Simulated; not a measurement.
# GePHO (triplet): from a generated start to a stationary point

Aim: relax a generated start of GePHO (triplet) and see which bonds hold.

Program: an electronic-structure code, Gaussian basis. Level of theory: UKS PBE0/def2-TZVP. These are calculated values, not measurements.

**1. Where the work starts**

4 atoms, charge 0, spin multiplicity 3.

Atoms are counted from 1 here; the program's logs count them from 0.

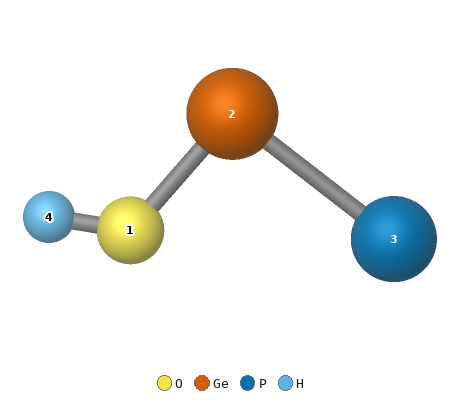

As it starts; colours as in the key; atoms are numbered from 1 in the order of the file.

The start was built by rule and, where that kept it together, relaxed with GFN2-xTB. Sticks and bond lists go by distance. No spin-orbit coupling is included. 

**2. The run**

in.yaml reads:

```yaml
crystal:
  periodic: [false, false, false]
  atoms:
    - {symbol: O, position_ang: [-1.566696, -0.613992, -0.005457]}
    - {symbol: Ge, position_ang: [-0.237864, 0.593626, 0.004911]}
    - {symbol: P, position_ang: [1.447946, -1.063587, -0.008585]}
    - {symbol: H, position_ang: [-2.483959, -0.351371, -0.003454]}
basis:
  gaussian: {orbitals: def2-TZVP}
magnetization: {spin_polarized: true, initial_magnetization: 2}
hamiltonian: {xc: pbe0}
relax: {f_tol: 0.004, max_steps: 80}
```

Run with:

```bash
dft run in.yaml --threads 1 --pin off --events-out ev --progress --plain --max-ram 2176MiB
```

The program printed:

```text
Functional definition: PBE0
  name "PBE0"
  cite "Adamo & Barone, J. Chem. Phys. 110, 6158 (1999) doi:10.1063/1.478522"
  cite "Perdew, Burke & Ernzerhof, Phys. Rev. Lett. 77, 3865 (1996) doi:10.1103/PhysRevLett.77.3865"
  parent pbe
  parameter a = 0.25
  parameter kappa = 0.804
  parameter beta = 0.06672455060314922
  exchange = (1 - a)*pbe_x(kappa = kappa, mu = beta*pi^2/3) + a*exact_x
  correlation = pbe_c(beta = beta)
878 factors; their error is unknown
mean field evaluation 1: about -67851.3353 eV, gradient 4.1e1 eV
mean field evaluation 2: about -67804.3252 eV, gradient 1.0e2 eV
mean field evaluation 4: about -67856.7840 eV, gradient 5.7e0 eV
mean field evaluation 8: about -67856.9804 eV, gradient 1.7e-1 eV
mean field evaluation 16: about -67857.2680 eV, gradient 3.0e-3 eV
mean field -67857.26802880 eV, -2493.7086047501 hartree, gradient 2.2e-5 eV, S^2 2.008644; 3 other end points of the search recorded, 0 dependent functions left out
the calculation of the forces begins
reference -67857.26805219 eV, -2493.7086056098 hartree; 29, 27 occupied and 93, 95 virtual orbitals, 878 factors
relax step   1: F+E_penalty+E_count = -67857.26802880 eV  Δ(F+E_penalty+E_count) = +0.000e0 eV  max|allowed force component| = 4.898e-1 eV/Å  Δτ_max = 0.0000 Å  (64 SCF iters, accepted)
these checks for a lower state are left out or cut short: starts, cluster_reference, orbital_swaps, neighbouring_geometries, increment
878 factors; their error is unknown
mean field evaluation 32: about -67856.9931 eV, gradient 1.3e0 eV
mean field -67857.28671103 eV, -2493.7092913095 hartree, gradient 7.5e-6 eV, S^2 2.008663; 0 other end points of the search recorded, 0 dependent functions left out
the calculation of the forces begins
reference -67857.28673445 eV, -2493.7092921701 hartree; 29, 27 occupied and 93, 95 virtual orbitals, 878 factors
relax step   2: F+E_penalty+E_count = -67857.28671103 eV  Δ(F+E_penalty+E_count) = -1.868e-2 eV  max|allowed force component| = 3.574e-1 eV/Å  Δτ_max = 0.0252 Å  (46 SCF iters, accepted)
these checks for a lower state are left out or cut short: starts, cluster_reference, orbital_swaps, neighbouring_geometries, increment
878 factors; their error is unknown
mean field -67857.29845595 eV, -2493.7097229272 hartree, gradient 1.8e-5 eV, S^2 2.008494; 0 other end points of the search recorded, 0 dependent functions left out
the calculation of the forces begins
reference -67857.29847937 eV, -2493.7097237881 hartree; 29, 27 occupied and 93, 95 virtual orbitals, 878 factors
relax step   3: F+E_penalty+E_count = -67857.29845595 eV  Δ(F+E_penalty+E_count) = -1.174e-2 eV  max|allowed force component| = 5.642e-1 eV/Å  Δτ_max = 0.0945 Å  (66 SCF iters, accepted)
these checks for a lower state are left out or cut short: starts, cluster_reference, orbital_swaps, neighbouring_geometries, increment
878 factors; their error is unknown
mean field -67857.30210508 eV, -2493.7098570302 hartree, gradient 2.4e-5 eV, S^2 2.008705; 0 other end points of the search recorded, 0 dependent functions left out
the calculation of the forces begins
reference -67857.30212843 eV, -2493.7098578884 hartree; 29, 27 occupied and 93, 95 virtual orbitals, 878 factors
relax step   4: F+E_penalty+E_count = -67857.30210508 eV  Δ(F+E_penalty+E_count) = -3.649e-3 eV  max|allowed force component| = 3.265e-1 eV/Å  Δτ_max = 0.0660 Å  (47 SCF iters, accepted)
these checks for a lower state are left out or cut short: starts, cluster_reference, orbital_swaps, neighbouring_geometries, increment
878 factors; their error is unknown
mean field -67857.30497260 eV, -2493.7099624097 hartree, gradient 2.8e-5 eV, S^2 2.008565; 0 other end points of the search recorded, 0 dependent functions left out
the calculation of the forces begins
reference -67857.30499599 eV, -2493.7099632692 hartree; 29, 27 occupied and 93, 95 virtual orbitals, 878 factors
relax step   5: F+E_penalty+E_count = -67857.30497260 eV  Δ(F+E_penalty+E_count) = -2.868e-3 eV  max|allowed force component| = 2.119e-1 eV/Å  Δτ_max = 0.0359 Å  (45 SCF iters, accepted)
these checks for a lower state are left out or cut short: starts, cluster_reference, orbital_swaps, neighbouring_geometries, increment
878 factors; their error is unknown
mean field evaluation 64: about -67857.0221 eV, gradient 4.7e-4 eV
mean field -67857.30543722 eV, -2493.7099794842 hartree, gradient 9.9e-6 eV, S^2 2.008572; 0 other end points of the search recorded, 0 dependent functions left out
the calculation of the forces begins
reference -67857.30546062 eV, -2493.7099803442 hartree; 29, 27 occupied and 93, 95 virtual orbitals, 878 factors
relax step   6: F+E_penalty+E_count = -67857.30543722 eV  Δ(F+E_penalty+E_count) = -4.646e-4 eV  max|allowed force component| = 3.331e-3 eV/Å  Δτ_max = 0.0039 Å  (49 SCF iters, accepted)
878 factors; their error is unknown
mean field evaluation 96: about -67857.3054 eV, gradient 1.1e-5 eV
mean field -67857.30543722 eV, -2493.7099794842 hartree, gradient 1.1e-5 eV, S^2 2.008572; 5 other end points of the search recorded, 0 dependent functions left out
the calculation of the forces begins
reference -67857.30546062 eV, -2493.7099803442 hartree; 29, 27 occupied and 93, 95 virtual orbitals, 878 factors
Total energy: -67857.30546062 eV, -2493.7099803442 hartree
Atom 0 at    -1.590844    -0.680984    -0.006153 Å, force    -0.000092    -0.001024     0.000239 eV/Å
Atom 1 at    -0.278489     0.548131     0.004496 Å, force     0.003331    -0.000651     0.000045 eV/Å
Atom 2 at     1.487093    -1.037922    -0.008320 Å, force    -0.001979     0.001669    -0.000069 eV/Å
Atom 3 at    -2.458332    -0.264549    -0.002608 Å, force    -0.001259     0.000006    -0.000216 eV/Å
Dipole moment:    -0.262984     0.319727     0.002676 e Å
```

Wall time 1.9 min (1 thread of Intel Xeon Platinum 8488C, shared host); peak memory 0.34 GiB.

Step by step:

```tsv
step	energy from step 1 (eV)	largest force component (eV/Å)
1	0.0000	0.4898
2	-0.0187	0.3574
3	-0.0304	0.5642
4	-0.0341	0.3265
5	-0.0369	0.2119
6	-0.0374	0.0033
```

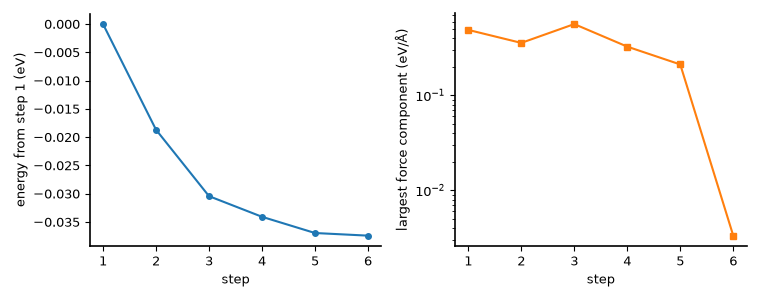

Energy and largest force along the relaxation.

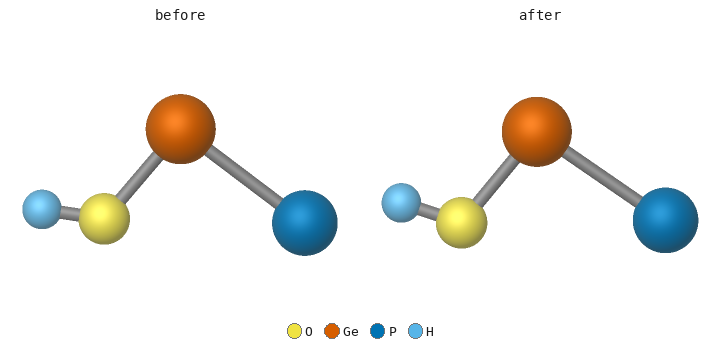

The geometry before (left) and after (right).

Bonds that changed most:

```tsv
bond	before (Å)	after (Å)	change (Å)
Ge2–P3	2.364	2.373	+0.009
O1–H4	0.954	0.962	+0.008
O1–Ge2	1.796	1.798	+0.002
```

Mulliken charges at the end point, from the report:

```tsv
atom	value (e)
O1	-0.53
Ge2	0.37
P3	-0.16
H4	0.31
```

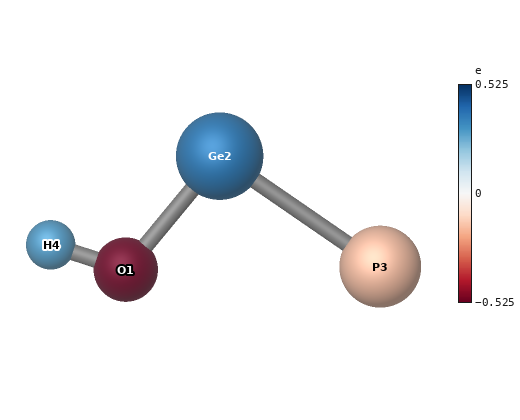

Mulliken charges at the end point, from the report, as colours on the atoms.

At the end: Bond lengths: O1–Ge2 1.798 Å, O1–H4 0.962 Å, Ge2–P3 2.373 Å. Angles: Ge2–O1–H4 111.2°, O1–Ge2–P3 94.9°.

**3. Results**

| quantity | value |
| --- | --- |
| steps | 6 |
| energy gained | 0.037 eV |
| shift from the start (rms) | 0.069 Å |
| total energy | -67857.3055 eV |
| dipole moment | 1.99 D |
| ⟨S²⟩ | 2.009 |

**Reading.** The bonds of the start are those of the end. Ge2–P3 went from 2.364 to 2.373 Å. No vibrations were run, so this is a stationary point, not a proven minimum, and this spin need not be the ground state's.
